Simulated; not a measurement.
# B2H2 (singlet): PBE, r2SCAN, PBE0, B3LYP, r2SCANh over a scan of the distance B1–B2, cc-pVTZ, part 2 of 3

Gaussian basis; cc-pVTZ, all electrons in the functionals. Earlier steps stand in the parts before.

## (13) r2SCAN, 4.773 Å

The input, in.yaml:

```yaml
crystal:
  periodic: [false, false, false]
  atoms:
    - {symbol: B, position_ang: [0.000000, 0.000000, 2.129797]}
    - {symbol: B, position_ang: [0.000000, 0.000000, -2.643203]}
    - {symbol: H, position_ang: [0.000000, 1.023985, 2.753353]}
    - {symbol: H, position_ang: [0.000000, -1.023985, 2.753353]}
basis:
  gaussian: {orbitals: cc-pVTZ}
magnetization: {spin_polarized: true, initial_magnetization: 0}
hamiltonian: {xc: {name: r2SCAN}}
```

On the command line:

```console
$ dft run in.yaml --threads 1 --pin off --events-out ev --progress --plain --max-ram 2816MiB --backend cpu
```

What it wrote, shortened:

```text
Functional definition: r2SCAN
  name "r2SCAN"
  cite "Furness, Kaplan, Ning, Perdew & Sun, J. Phys. Chem. Lett. 11, 8208 (2020) doi:10.1021/acs.jpclett.0c02405"
  cite "Furness, Kaplan, Ning, Perdew & Sun, J. Phys. Chem. Lett. 11, 9248 (2020) doi:10.1021/acs.jpclett.0c03077"
  parent r2scan
[...]
544 factors; their error is unknown
[...]
mean field -1375.58036959 eV, -50.5516461807 hartree, gradient 2.6e-6 eV, S^2 0.999832; 19 other end points of the search recorded, 0 dependent functions left out
reference -1375.58038578 eV, -50.5516467756 hartree; 6, 6 occupied and 82, 82 virtual orbitals, 544 factors
Total energy: -1375.58038578 eV, -50.5516467756 hartree
```

It took 35 s on 1 thread of AMD EPYC 7R13, shared host.

From the report: ⟨S²⟩ of the determinant 1.000 (pure singlet: 0.00). The determinant of r2SCAN (⟨S²⟩ 1.00) is far from a pure spin state, so its energy mixes those of several spin states; that is harmless only where they are near-degenerate.

From 1.762 Å: +3.589 eV.

## (14) PBE0, 1.612 Å

The input, in.yaml:

```yaml
crystal:
  periodic: [false, false, false]
  atoms:
    - {symbol: B, position_ang: [0.000000, 0.000000, 0.684085]}
    - {symbol: B, position_ang: [0.000000, 0.000000, -0.927915]}
    - {symbol: H, position_ang: [0.000000, 1.023985, 1.307641]}
    - {symbol: H, position_ang: [0.000000, -1.023985, 1.307641]}
basis:
  gaussian: {orbitals: cc-pVTZ}
magnetization: {spin_polarized: true, initial_magnetization: 0}
hamiltonian: {xc: {name: PBE0}}
output: {forces: true, orbitals: {seedname: orbitals}}
```

Same command.

What it wrote, shortened:

```text
Functional definition: PBE0
  name "PBE0"
  cite "Adamo & Barone, J. Chem. Phys. 110, 6158 (1999) doi:10.1063/1.478522"
  cite "Perdew, Burke & Ernzerhof, Phys. Rev. Lett. 77, 3865 (1996) doi:10.1103/PhysRevLett.77.3865"
  parent pbe
[...]
544 factors; their error is unknown
[...]
mean field -1378.10884623 eV, -50.6445659831 hartree, gradient 1.2e-7 eV, S^2 0.960940; 11 other end points of the search recorded, 0 dependent functions left out
[...]
WARN: the results are in doubt because the forces break the atoms' symmetry
[...]
Total energy: -1378.10887188 eV, -50.6445669257 hartree
Atom 0 at     0.000000     0.000000     0.684085 Å, force    -0.341801     0.000000     0.602909 eV/Å
Atom 1 at     0.000000     0.000000    -0.927915 Å, force     0.095337    -0.000000    -0.220435 eV/Å
Atom 2 at     0.000000     1.023985     1.307641 Å, force     0.123232     0.052655    -0.191237 eV/Å
Atom 3 at     0.000000    -1.023985     1.307641 Å, force     0.123232    -0.052655    -0.191237 eV/Å
Dipole moment:    -0.041870     0.000000     0.035447 e Å
In doubt: the forces break the atoms' symmetry
```

It took 11 s on 1 thread of AMD EPYC 7R13, shared host.

From the report: ⟨S²⟩ of the determinant 0.961 (pure singlet: 0.00). The determinant of PBE0 (⟨S²⟩ 0.96) is far from a pure spin state, so its energy mixes those of several spin states; that is harmless only where they are near-degenerate. The program marks this result as in doubt; its last lines say why.

## (15) PBE0, 1.762 Å

The input, in.yaml:

```yaml
crystal:
  periodic: [false, false, false]
  atoms:
    - {symbol: B, position_ang: [0.000000, 0.000000, 0.752901]}
    - {symbol: B, position_ang: [0.000000, 0.000000, -1.009563]}
    - {symbol: H, position_ang: [0.000000, 1.023985, 1.376457]}
    - {symbol: H, position_ang: [0.000000, -1.023985, 1.376457]}
basis:
  gaussian: {orbitals: cc-pVTZ}
magnetization: {spin_polarized: true, initial_magnetization: 0}
hamiltonian: {xc: {name: PBE0}}
output: {orbitals: {seedname: orbitals}}
```

Launched as before.

What it wrote, shortened:

```text
Functional definition: PBE0
  name "PBE0"
  cite "Adamo & Barone, J. Chem. Phys. 110, 6158 (1999) doi:10.1063/1.478522"
  cite "Perdew, Burke & Ernzerhof, Phys. Rev. Lett. 77, 3865 (1996) doi:10.1103/PhysRevLett.77.3865"
  parent pbe
[...]
544 factors; their error is unknown
[...]
mean field -1378.01858236 eV, -50.6412488473 hartree, gradient 1.0e-5 eV, S^2 0.863539; 8 other end points of the search recorded, 0 dependent functions left out
reference -1378.01860767 eV, -50.6412497774 hartree; 6, 6 occupied and 82, 82 virtual orbitals, 544 factors
Total energy: -1378.01860767 eV, -50.6412497774 hartree
```

Run time: 5 s. Hardware: 1 thread of AMD EPYC 7R13, shared host.

From the report: ⟨S²⟩ of the determinant 0.864 (pure singlet: 0.00). The determinant of PBE0 (⟨S²⟩ 0.86) is far from a pure spin state, so its energy mixes those of several spin states; that is harmless only where they are near-degenerate.

## (16) PBE0, 1.925 Å

The input, in.yaml:

```yaml
crystal:
  periodic: [false, false, false]
  atoms:
    - {symbol: B, position_ang: [0.000000, 0.000000, 0.827238]}
    - {symbol: B, position_ang: [0.000000, 0.000000, -1.097762]}
    - {symbol: H, position_ang: [0.000000, 1.023985, 1.450794]}
    - {symbol: H, position_ang: [0.000000, -1.023985, 1.450794]}
basis:
  gaussian: {orbitals: cc-pVTZ}
magnetization: {spin_polarized: true, initial_magnetization: 0}
hamiltonian: {xc: {name: PBE0}}
output: {orbitals: {seedname: orbitals}}
```

Launched as before.

What it wrote, shortened:

```text
Functional definition: PBE0
  name "PBE0"
  cite "Adamo & Barone, J. Chem. Phys. 110, 6158 (1999) doi:10.1063/1.478522"
  cite "Perdew, Burke & Ernzerhof, Phys. Rev. Lett. 77, 3865 (1996) doi:10.1103/PhysRevLett.77.3865"
  parent pbe
[...]
544 factors; their error is unknown
[...]
mean field -1377.69134029 eV, -50.6292229229 hartree, gradient 6.0e-6 eV, S^2 0.749870; 8 other end points of the search recorded, 0 dependent functions left out
reference -1377.69136575 eV, -50.6292238587 hartree; 6, 6 occupied and 82, 82 virtual orbitals, 544 factors
Total energy: -1377.69136575 eV, -50.6292238587 hartree
```

Run time: 4.6 s. Hardware: 1 thread of AMD EPYC 7R13, shared host.

From the report: ⟨S²⟩ of the determinant 0.750 (pure singlet: 0.00). The determinant of PBE0 (⟨S²⟩ 0.75) is far from a pure spin state, so its energy mixes those of several spin states; that is harmless only where they are near-degenerate.

From 1.762 Å: +0.327 eV.

## (17) PBE0, 2.425 Å

The input, in.yaml:

```yaml
crystal:
  periodic: [false, false, false]
  atoms:
    - {symbol: B, position_ang: [0.000000, 0.000000, 1.055918]}
    - {symbol: B, position_ang: [0.000000, 0.000000, -1.369082]}
    - {symbol: H, position_ang: [0.000000, 1.023985, 1.679474]}
    - {symbol: H, position_ang: [0.000000, -1.023985, 1.679474]}
basis:
  gaussian: {orbitals: cc-pVTZ}
magnetization: {spin_polarized: true, initial_magnetization: 0}
hamiltonian: {xc: {name: PBE0}}
output: {forces: true, orbitals: {seedname: orbitals}}
```

Same command.

What it wrote, shortened:

```text
Functional definition: PBE0
  name "PBE0"
  cite "Adamo & Barone, J. Chem. Phys. 110, 6158 (1999) doi:10.1063/1.478522"
  cite "Perdew, Burke & Ernzerhof, Phys. Rev. Lett. 77, 3865 (1996) doi:10.1103/PhysRevLett.77.3865"
  parent pbe
[...]
544 factors; their error is unknown
[...]
mean field -1376.36708468 eV, -50.5805574268 hartree, gradient 1.6e-5 eV, S^2 0.409725; 8 other end points of the search recorded, 0 dependent functions left out
[...]
Total energy: -1376.36711119 eV, -50.5805584011 hartree
Atom 0 at     0.000000     0.000000     1.055918 Å, force     0.000000     0.000000    -1.977612 eV/Å
Atom 1 at     0.000000     0.000000    -1.369082 Å, force    -0.000000     0.000000     2.570933 eV/Å
Atom 2 at     0.000000     1.023985     1.679474 Å, force    -0.000000     0.086807    -0.296660 eV/Å
Atom 3 at     0.000000    -1.023985     1.679474 Å, force    -0.000000    -0.086807    -0.296660 eV/Å
Dipole moment:     0.000000    -0.000000     0.096751 e Å
```

It took 4.5 s on 1 thread of AMD EPYC 7R13, shared host.

From the report: ⟨S²⟩ of the determinant 0.410 (pure singlet: 0.00).

From 1.762 Å: +1.651 eV.

## (18) PBE0, 3.317 Å

The input, in.yaml:

```yaml
crystal:
  periodic: [false, false, false]
  atoms:
    - {symbol: B, position_ang: [0.000000, 0.000000, 1.463882]}
    - {symbol: B, position_ang: [0.000000, 0.000000, -1.853118]}
    - {symbol: H, position_ang: [0.000000, 1.023985, 2.087438]}
    - {symbol: H, position_ang: [0.000000, -1.023985, 2.087438]}
basis:
  gaussian: {orbitals: cc-pVTZ}
magnetization: {spin_polarized: true, initial_magnetization: 0}
hamiltonian: {xc: {name: PBE0}}
output: {forces: true, orbitals: {seedname: orbitals}}
```

The command is unchanged.

What it wrote, shortened:

```text
Functional definition: PBE0
  name "PBE0"
  cite "Adamo & Barone, J. Chem. Phys. 110, 6158 (1999) doi:10.1063/1.478522"
  cite "Perdew, Burke & Ernzerhof, Phys. Rev. Lett. 77, 3865 (1996) doi:10.1103/PhysRevLett.77.3865"
  parent pbe
[...]
544 factors; their error is unknown
[...]
mean field -1374.75715831 eV, -50.5213937242 hartree, gradient 2.2e-6 eV, S^2 0.654317; 8 other end points of the search recorded, 0 dependent functions left out
[...]
Total energy: -1374.75718780 eV, -50.5213948077 hartree
Atom 0 at     0.000000     0.000000     1.463882 Å, force     0.000000     0.000000    -0.003534 eV/Å
Atom 1 at     0.000000     0.000000    -1.853118 Å, force    -0.000000    -0.000000     0.681532 eV/Å
Atom 2 at     0.000000     1.023985     2.087438 Å, force    -0.000000     0.151694    -0.338999 eV/Å
Atom 3 at     0.000000    -1.023985     2.087438 Å, force    -0.000000    -0.151694    -0.338999 eV/Å
Dipole moment:    -0.000000     0.000000    -0.046867 e Å
```

Run time: 5.5 s. Hardware: 1 thread of AMD EPYC 7R13, shared host.

From the report: ⟨S²⟩ of the determinant 0.654 (pure singlet: 0.00). The determinant of PBE0 (⟨S²⟩ 0.65) is far from a pure spin state, so its energy mixes those of several spin states; that is harmless only where they are near-degenerate.

From 1.762 Å: +3.261 eV.

Orbitals, density, ELF and potential are computed afterwards from the orbital file.

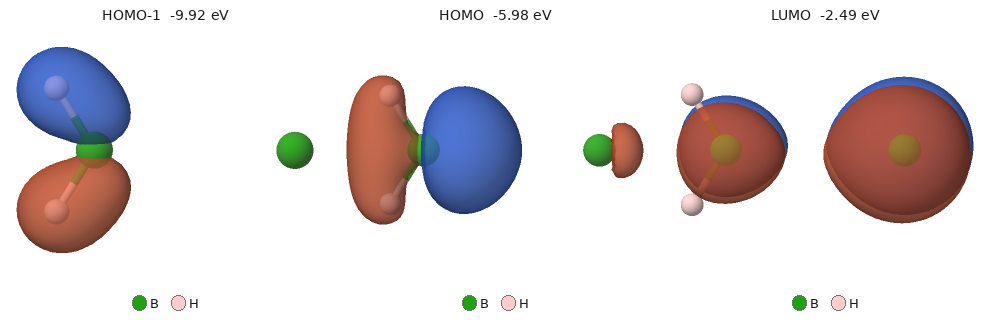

PBE0/cc-pVTZ orbitals (alpha spin) near the gap, drawn at the value that encloses 70 % of each; the two colours are the two signs.

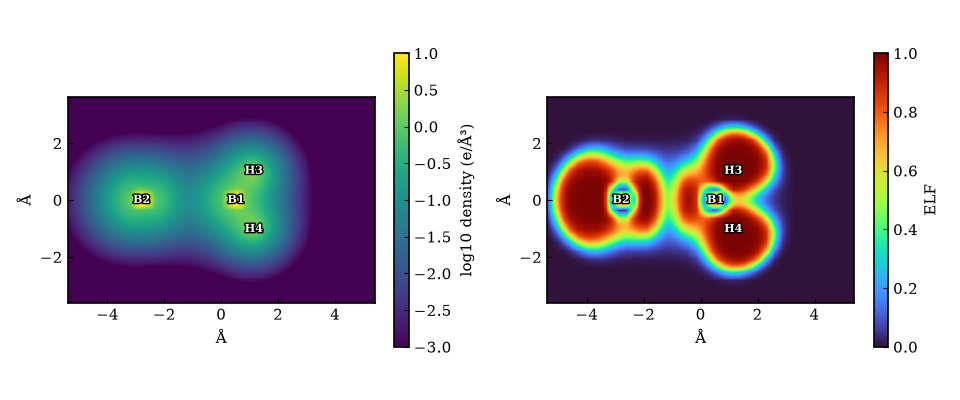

Density (left) and ELF (right) in a plane through or near 4 of the atoms.

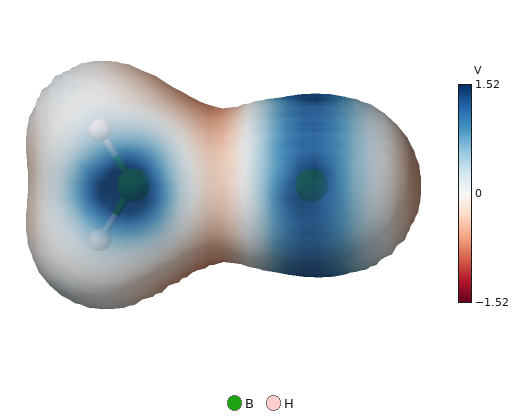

Electrostatic potential on the surface of density 0.002 e/bohr³; red is low, blue high. It runs from -0.62 to 1.52 V.

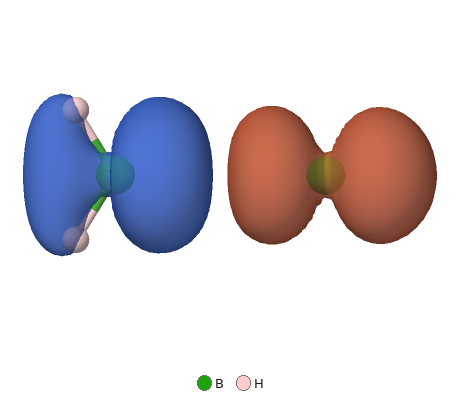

Spin density at ±0.02 e/Å³ (alpha excess blue, beta excess red).

## (19) PBE0, 4.773 Å

The input, in.yaml:

```yaml
crystal:
  periodic: [false, false, false]
  atoms:
    - {symbol: B, position_ang: [0.000000, 0.000000, 2.129797]}
    - {symbol: B, position_ang: [0.000000, 0.000000, -2.643203]}
    - {symbol: H, position_ang: [0.000000, 1.023985, 2.753353]}
    - {symbol: H, position_ang: [0.000000, -1.023985, 2.753353]}
basis:
  gaussian: {orbitals: cc-pVTZ}
magnetization: {spin_polarized: true, initial_magnetization: 0}
hamiltonian: {xc: {name: PBE0}}
output: {orbitals: {seedname: orbitals}}
```

The command is unchanged.

What it wrote, shortened:

```text
Functional definition: PBE0
  name "PBE0"
  cite "Adamo & Barone, J. Chem. Phys. 110, 6158 (1999) doi:10.1063/1.478522"
  cite "Perdew, Burke & Ernzerhof, Phys. Rev. Lett. 77, 3865 (1996) doi:10.1103/PhysRevLett.77.3865"
  parent pbe
[...]
544 factors; their error is unknown
[...]
mean field -1374.47339955 eV, -50.5109657820 hartree, gradient 1.6e-6 eV, S^2 1.005838; 10 other end points of the search recorded, 0 dependent functions left out
reference -1374.47343193 eV, -50.5109669718 hartree; 6, 6 occupied and 82, 82 virtual orbitals, 544 factors
Total energy: -1374.47343193 eV, -50.5109669718 hartree
```

Wall time 16 s (1 thread of AMD EPYC 7R13, shared host).

From the report: ⟨S²⟩ of the determinant 1.006 (pure singlet: 0.00). The determinant of PBE0 (⟨S²⟩ 1.01) is far from a pure spin state, so its energy mixes those of several spin states; that is harmless only where they are near-degenerate.

From 1.762 Å: +3.545 eV.

## (20) B3LYP, 1.612 Å

The input, in.yaml:

```yaml
crystal:
  periodic: [false, false, false]
  atoms:
    - {symbol: B, position_ang: [0.000000, 0.000000, 0.684085]}
    - {symbol: B, position_ang: [0.000000, 0.000000, -0.927915]}
    - {symbol: H, position_ang: [0.000000, 1.023985, 1.307641]}
    - {symbol: H, position_ang: [0.000000, -1.023985, 1.307641]}
basis:
  gaussian: {orbitals: cc-pVTZ}
magnetization: {spin_polarized: true, initial_magnetization: 0}
hamiltonian: {xc: {name: B3LYP}}
```

Launched as before.

What it wrote, shortened:

```text
Functional definition: B3LYP
  name "B3LYP"
  cite "Stephens, Devlin, Chabalowski & Frisch, J. Phys. Chem. 98, 11623 (1994) doi:10.1021/j100096a001"
  cite "Becke, Phys. Rev. A 38, 3098 (1988) doi:10.1103/PhysRevA.38.3098"
  cite "Lee, Yang & Parr, Phys. Rev. B 37, 785 (1988) doi:10.1103/PhysRevB.37.785"
  cite "Vosko, Wilk & Nusair, Can. J. Phys. 58, 1200 (1980) doi:10.1139/p80-159"
[...]
544 factors; their error is unknown
[...]
mean field -1380.60121003 eV, -50.7361586635 hartree, gradient 8.2e-6 eV, S^2 0.919113; 10 other end points of the search recorded, 0 dependent functions left out
reference -1380.60141052 eV, -50.7361660314 hartree; 6, 6 occupied and 82, 82 virtual orbitals, 544 factors
Total energy: -1380.60141052 eV, -50.7361660314 hartree
```

Wall time 7 s (1 thread of AMD EPYC 7R13, shared host).

From the report: ⟨S²⟩ of the determinant 0.919 (pure singlet: 0.00). The determinant of B3LYP (⟨S²⟩ 0.92) is far from a pure spin state, so its energy mixes those of several spin states; that is harmless only where they are near-degenerate.

## (21) B3LYP, 1.762 Å

The input, in.yaml:

```yaml
crystal:
  periodic: [false, false, false]
  atoms:
    - {symbol: B, position_ang: [0.000000, 0.000000, 0.752901]}
    - {symbol: B, position_ang: [0.000000, 0.000000, -1.009563]}
    - {symbol: H, position_ang: [0.000000, 1.023985, 1.376457]}
    - {symbol: H, position_ang: [0.000000, -1.023985, 1.376457]}
basis:
  gaussian: {orbitals: cc-pVTZ}
magnetization: {spin_polarized: true, initial_magnetization: 0}
hamiltonian: {xc: {name: B3LYP}}
```

The command is unchanged.

What it wrote, shortened:

```text
Functional definition: B3LYP
  name "B3LYP"
  cite "Stephens, Devlin, Chabalowski & Frisch, J. Phys. Chem. 98, 11623 (1994) doi:10.1021/j100096a001"
  cite "Becke, Phys. Rev. A 38, 3098 (1988) doi:10.1103/PhysRevA.38.3098"
  cite "Lee, Yang & Parr, Phys. Rev. B 37, 785 (1988) doi:10.1103/PhysRevB.37.785"
  cite "Vosko, Wilk & Nusair, Can. J. Phys. 58, 1200 (1980) doi:10.1139/p80-159"
[...]
544 factors; their error is unknown
[...]
mean field -1380.51928678 eV, -50.7331480397 hartree, gradient 1.5e-5 eV, S^2 0.809802; 9 other end points of the search recorded, 0 dependent functions left out
reference -1380.51948816 eV, -50.7331554402 hartree; 6, 6 occupied and 82, 82 virtual orbitals, 544 factors
Total energy: -1380.51948816 eV, -50.7331554402 hartree
```

Wall time 6 s (1 thread of AMD EPYC 7R13, shared host).

From the report: ⟨S²⟩ of the determinant 0.810 (pure singlet: 0.00). The determinant of B3LYP (⟨S²⟩ 0.81) is far from a pure spin state, so its energy mixes those of several spin states; that is harmless only where they are near-degenerate.

## (22) B3LYP, 1.925 Å

The input, in.yaml:

```yaml
crystal:
  periodic: [false, false, false]
  atoms:
    - {symbol: B, position_ang: [0.000000, 0.000000, 0.827238]}
    - {symbol: B, position_ang: [0.000000, 0.000000, -1.097762]}
    - {symbol: H, position_ang: [0.000000, 1.023985, 1.450794]}
    - {symbol: H, position_ang: [0.000000, -1.023985, 1.450794]}
basis:
  gaussian: {orbitals: cc-pVTZ}
magnetization: {spin_polarized: true, initial_magnetization: 0}
hamiltonian: {xc: {name: B3LYP}}
```

The command is unchanged.

What it wrote, shortened:

```text
Functional definition: B3LYP
  name "B3LYP"
  cite "Stephens, Devlin, Chabalowski & Frisch, J. Phys. Chem. 98, 11623 (1994) doi:10.1021/j100096a001"
  cite "Becke, Phys. Rev. A 38, 3098 (1988) doi:10.1103/PhysRevA.38.3098"
  cite "Lee, Yang & Parr, Phys. Rev. B 37, 785 (1988) doi:10.1103/PhysRevB.37.785"
  cite "Vosko, Wilk & Nusair, Can. J. Phys. 58, 1200 (1980) doi:10.1139/p80-159"
[...]
544 factors; their error is unknown
[...]
mean field -1380.20735664 eV, -50.7216848182 hartree, gradient 1.4e-5 eV, S^2 0.667802; 9 other end points of the search recorded, 0 dependent functions left out
reference -1380.20755922 eV, -50.7216922631 hartree; 6, 6 occupied and 82, 82 virtual orbitals, 544 factors
Total energy: -1380.20755922 eV, -50.7216922631 hartree
```

It took 4.2 s on 1 thread of AMD EPYC 7R13, shared host.

From the report: ⟨S²⟩ of the determinant 0.668 (pure singlet: 0.00). The determinant of B3LYP (⟨S²⟩ 0.67) is far from a pure spin state, so its energy mixes those of several spin states; that is harmless only where they are near-degenerate.

From 1.762 Å: +0.312 eV.

## (23) B3LYP, 2.425 Å

The input, in.yaml:

```yaml
crystal:
  periodic: [false, false, false]
  atoms:
    - {symbol: B, position_ang: [0.000000, 0.000000, 1.055918]}
    - {symbol: B, position_ang: [0.000000, 0.000000, -1.369082]}
    - {symbol: H, position_ang: [0.000000, 1.023985, 1.679474]}
    - {symbol: H, position_ang: [0.000000, -1.023985, 1.679474]}
basis:
  gaussian: {orbitals: cc-pVTZ}
magnetization: {spin_polarized: true, initial_magnetization: 0}
hamiltonian: {xc: {name: B3LYP}}
```

Same command.

What it wrote, shortened:

```text
Functional definition: B3LYP
  name "B3LYP"
  cite "Stephens, Devlin, Chabalowski & Frisch, J. Phys. Chem. 98, 11623 (1994) doi:10.1021/j100096a001"
  cite "Becke, Phys. Rev. A 38, 3098 (1988) doi:10.1103/PhysRevA.38.3098"
  cite "Lee, Yang & Parr, Phys. Rev. B 37, 785 (1988) doi:10.1103/PhysRevB.37.785"
  cite "Vosko, Wilk & Nusair, Can. J. Phys. 58, 1200 (1980) doi:10.1139/p80-159"
[...]
544 factors; their error is unknown
[...]
mean field -1378.96704828 eV, -50.6761043267 hartree, gradient 3.2e-6 eV, S^2 0.249696; 7 other end points of the search recorded, 0 dependent functions left out
reference -1378.96726190 eV, -50.6761121772 hartree; 6, 6 occupied and 82, 82 virtual orbitals, 544 factors
Total energy: -1378.96726190 eV, -50.6761121772 hartree
```

Run time: 3.5 s. Hardware: 1 thread of AMD EPYC 7R13, shared host.

From the report: ⟨S²⟩ of the determinant 0.250 (pure singlet: 0.00).

From 1.762 Å: +1.552 eV.

## (24) B3LYP, 3.317 Å

The input, in.yaml:

```yaml
crystal:
  periodic: [false, false, false]
  atoms:
    - {symbol: B, position_ang: [0.000000, 0.000000, 1.463882]}
    - {symbol: B, position_ang: [0.000000, 0.000000, -1.853118]}
    - {symbol: H, position_ang: [0.000000, 1.023985, 2.087438]}
    - {symbol: H, position_ang: [0.000000, -1.023985, 2.087438]}
basis:
  gaussian: {orbitals: cc-pVTZ}
magnetization: {spin_polarized: true, initial_magnetization: 0}
hamiltonian: {xc: {name: B3LYP}}
```

Launched as before.

What it wrote, shortened:

```text
Functional definition: B3LYP
  name "B3LYP"
  cite "Stephens, Devlin, Chabalowski & Frisch, J. Phys. Chem. 98, 11623 (1994) doi:10.1021/j100096a001"
  cite "Becke, Phys. Rev. A 38, 3098 (1988) doi:10.1103/PhysRevA.38.3098"
  cite "Lee, Yang & Parr, Phys. Rev. B 37, 785 (1988) doi:10.1103/PhysRevB.37.785"
  cite "Vosko, Wilk & Nusair, Can. J. Phys. 58, 1200 (1980) doi:10.1139/p80-159"
[...]
544 factors; their error is unknown
[...]
mean field -1377.43050148 eV, -50.6196372735 hartree, gradient 4.0e-6 eV, S^2 0.589916; 8 other end points of the search recorded, 0 dependent functions left out
reference -1377.43073856 eV, -50.6196459862 hartree; 6, 6 occupied and 82, 82 virtual orbitals, 544 factors
Total energy: -1377.43073856 eV, -50.6196459862 hartree
```

Wall time 5.5 s (1 thread of AMD EPYC 7R13, shared host).

From the report: ⟨S²⟩ of the determinant 0.590 (pure singlet: 0.00). The determinant of B3LYP (⟨S²⟩ 0.59) is far from a pure spin state, so its energy mixes those of several spin states; that is harmless only where they are near-degenerate.

From 1.762 Å: +3.089 eV.

## (25) B3LYP, 4.773 Å

The input, in.yaml:

```yaml
crystal:
  periodic: [false, false, false]
  atoms:
    - {symbol: B, position_ang: [0.000000, 0.000000, 2.129797]}
    - {symbol: B, position_ang: [0.000000, 0.000000, -2.643203]}
    - {symbol: H, position_ang: [0.000000, 1.023985, 2.753353]}
    - {symbol: H, position_ang: [0.000000, -1.023985, 2.753353]}
basis:
  gaussian: {orbitals: cc-pVTZ}
magnetization: {spin_polarized: true, initial_magnetization: 0}
hamiltonian: {xc: {name: B3LYP}}
```

The command is unchanged.

What it wrote, shortened:

```text
Functional definition: B3LYP
  name "B3LYP"
  cite "Stephens, Devlin, Chabalowski & Frisch, J. Phys. Chem. 98, 11623 (1994) doi:10.1021/j100096a001"
  cite "Becke, Phys. Rev. A 38, 3098 (1988) doi:10.1103/PhysRevA.38.3098"
  cite "Lee, Yang & Parr, Phys. Rev. B 37, 785 (1988) doi:10.1103/PhysRevB.37.785"
  cite "Vosko, Wilk & Nusair, Can. J. Phys. 58, 1200 (1980) doi:10.1139/p80-159"
[...]
544 factors; their error is unknown
[...]
mean field -1377.12007134 eV, -50.6082291763 hartree, gradient 1.5e-6 eV, S^2 0.997609; 19 other end points of the search recorded, 0 dependent functions left out
reference -1377.12033226 eV, -50.6082387647 hartree; 6, 6 occupied and 82, 82 virtual orbitals, 544 factors
Total energy: -1377.12033226 eV, -50.6082387647 hartree
```

Wall time 21 s (1 thread of AMD EPYC 7R13, shared host).

From the report: ⟨S²⟩ of the determinant 0.998 (pure singlet: 0.00). The determinant of B3LYP (⟨S²⟩ 1.00) is far from a pure spin state, so its energy mixes those of several spin states; that is harmless only where they are near-degenerate.

From 1.762 Å: +3.399 eV.

(Part 2 of 3 ends here.)
